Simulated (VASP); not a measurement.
# Electron bands of ZnSe, by element

Stilleite (ZnSe), cubic, space group F4̄3m (No. 216); a = 5.668 Å. Computed with r²SCAN and spin–orbit coupling in VASP (a plane-wave cutoff of 350 eV and 6 × 6 × 6 k-points). The size of the dots shows how much of each state lies on each element, as shares of the weight projected on atoms.

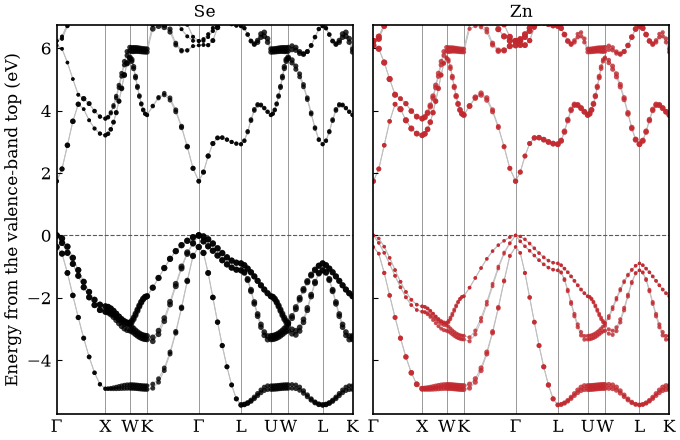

At the valence-band top, at Γ, 78 % of the weight lies on Se and 22 % on Zn. At the conduction-band bottom, at Γ, 55 % of the weight lies on Zn and 45 % on Se. Both band edges lie at Γ on this path. The smallest gap on the path, 1.74 eV, is a vertical one to within 0.01 eV.

Cost of the run (VASP, SCF and bands, r2SCAN, spin-orbit, ZnSe, 2 atoms, k-mesh 6×6×6, cutoff 350 eV): 51 s of wall time on 4 MPI ranks of Intel Xeon 6975P-C (Granite Rapids), shared host.
